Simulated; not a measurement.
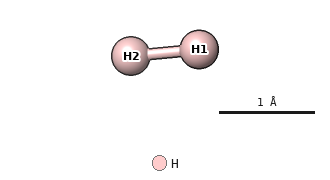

*The structure as given in the input (ball-and-stick view, seen at a tilt; atoms are numbered from 1 in the order of the input).*

**Geometry relaxation of H$_{2}$**

System: H$_{2}$.
Method: RKS PBE0-D4/def2-TZVP.

Figures and captions count atoms from 1; the log counts them from 0 in places.

## Input file
```yaml
crystal:
  periodic: [false, false, false]
  atoms:
    - {symbol: H, position_ang: [1.507266, 2.516662, -0.921271]}
    - {symbol: H, position_ang: [1.646136, 1.790569, -1.032376]}
basis:
  gaussian: {orbitals: def2-TZVP}
hamiltonian: {xc: pbe0, dispersion: d4}
relax: {f_tol: 0.005, max_steps: 200}
```

Hardware: 4 threads of Arm Neoverse V2, 23 GiB of memory available, shared host.

Launched with:
```bash
dft run in.yaml --threads 4 --pin off --events-out ev --progress --plain --max-ram 9574MiB
```

## What the program printed
```
Functional definition: PBE0
  name "PBE0"
  cite "Adamo & Barone, J. Chem. Phys. 110, 6158 (1999) doi:10.1063/1.478522"
  cite "Perdew, Burke & Ernzerhof, Phys. Rev. Lett. 77, 3865 (1996) doi:10.1103/PhysRevLett.77.3865"
  parent pbe
  parameter a = 0.25
  parameter kappa = 0.804
  parameter beta = 0.06672455060314922
  exchange = (1 - a)*pbe_x(kappa = kappa, mu = beta*pi^2/3) + a*exact_x
  correlation = pbe_c(beta = beta)
88 factors; their error is unknown
mean field evaluation 1: about -31.7047 eV, gradient 5.0e0 eV
mean field evaluation 2: about -31.7888 eV, gradient 7.3e-1 eV
mean field evaluation 4: about -31.7886 eV, gradient 6.0e-2 eV
mean field evaluation 8: about -31.7886 eV, gradient 1.7e-5 eV
mean field -31.78861497 eV, -1.1682100531 hartree, gradient 1.7e-5 eV, S^2 0.000000; 0 other end points of the search recorded, 0 dependent functions left out
the calculation of the forces begins
reference -31.78863084 eV, -1.1682106364 hartree; 1, 1 occupied and 11, 11 virtual orbitals, 88 factors
relax step   1: F+E_penalty+E_count = -31.79022200 eV  Δ(F+E_penalty+E_count) = +0.000e0 eV  max|allowed force component| = 5.026e-2 eV/Å  Δτ_max = 0.0000 Å  (15 SCF iters, accepted)
these checks for a lower state are left out or cut short: starts, cluster_reference, orbital_swaps, neighbouring_geometries, increment
88 factors; their error is unknown
mean field evaluation 16: about -31.7887 eV, gradient 6.1e-6 eV
mean field -31.78865273 eV, -1.1682114406 hartree, gradient 6.1e-6 eV, S^2 0.000000; 0 other end points of the search recorded, 0 dependent functions left out
the calculation of the forces begins
reference -31.78866859 eV, -1.1682120235 hartree; 1, 1 occupied and 11, 11 virtual orbitals, 88 factors
relax step   2: F+E_penalty+E_count = -31.79025928 eV  Δ(F+E_penalty+E_count) = -3.728e-5 eV  max|allowed force component| = 1.186e-3 eV/Å  Δτ_max = 0.0007 Å  (14 SCF iters, accepted)
88 factors; their error is unknown
mean field -31.78865273 eV, -1.1682114406 hartree, gradient 6.1e-6 eV, S^2 0.000000; 1 other end points of the search recorded, 0 dependent functions left out
the calculation of the forces begins
reference -31.78866859 eV, -1.1682120235 hartree; 1, 1 occupied and 11, 11 virtual orbitals, 88 factors
Total energy: -31.79027514 eV, -1.1682710632 hartree
Atom 0 at     1.507397     2.515979    -0.921375 Å, force     0.000227    -0.001186    -0.000181 eV/Å
Atom 1 at     1.646005     1.791252    -1.032272 Å, force    -0.000227     0.001186     0.000181 eV/Å
Dipole moment:    -0.000000     0.000000     0.000000 e Å
```

## Trajectory as extended XYZ (Å, eV, eV/Å), 2 frames, from step=1 to step=2
```
2
Properties=species:S:1:pos:R:3:forces:R:3 step=1 energy=-31.79022
H     1.5073    2.5167   -0.9213    0.0096  -0.0503  -0.0077
H     1.6461    1.7906   -1.0324   -0.0096   0.0503   0.0077
2
Properties=species:S:1:pos:R:3:forces:R:3 step=2 energy=-31.79026
H     1.5074    2.5160   -0.9214    0.0002  -0.0012  -0.0002
H     1.6460    1.7913   -1.0323   -0.0002   0.0012   0.0002
```

## Results in brief

| quantity | value |
| --- | --- |
| outcome | converged |
| total energy | −31.7903 eV |
| mean-field energy | −31.7887 eV |
| dispersion energy | −0.0016 eV |
| SCF solution under orbital rotations | stable |
| largest force (length of the vector) at the end | 0.001 eV/Å |
| dipole moment | 0.00 D |
| peak memory | 0.46 GiB |

Cost: the PBE0-D4/def2-TZVP relaxation behind this (2 atoms in its input) took 0.1 s of wall time on 4 threads of Arm Neoverse V2. The machine was shared with other jobs. The program was a development build.
